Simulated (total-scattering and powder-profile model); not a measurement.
# Which structure has these distances?

The pair distribution function below belongs to aluminium. It was computed for X-rays, with data up to Q = 18 Å⁻¹. What is the structure, and how long is the edge of its cell?

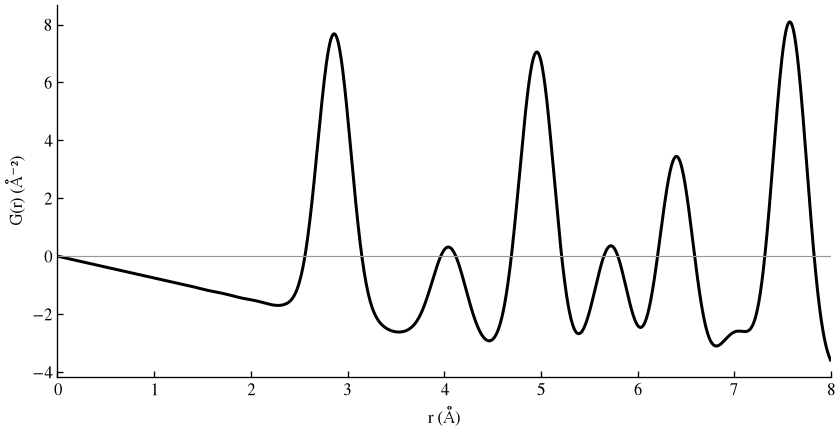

**Solution.** The first three peaks stand at 2.86 Å, 4.04 Å and 4.96 Å, in the ratio 1 : 1.41 : 1.73. That ratio, 1 : √2 : √3, fits a face-centred cubic metal, but a simple cubic one too. The density decides: with 0.0602 atoms/Å³ a face-centred cell of edge √2 r₁ holds 4.0 atoms, as it should, while a simple cubic one of edge r₁ would hold 1.4 in place of one. The edge is a = √2 r₁ = 4.04 Å; the structure of Al used for the curve has 4.050 Å.
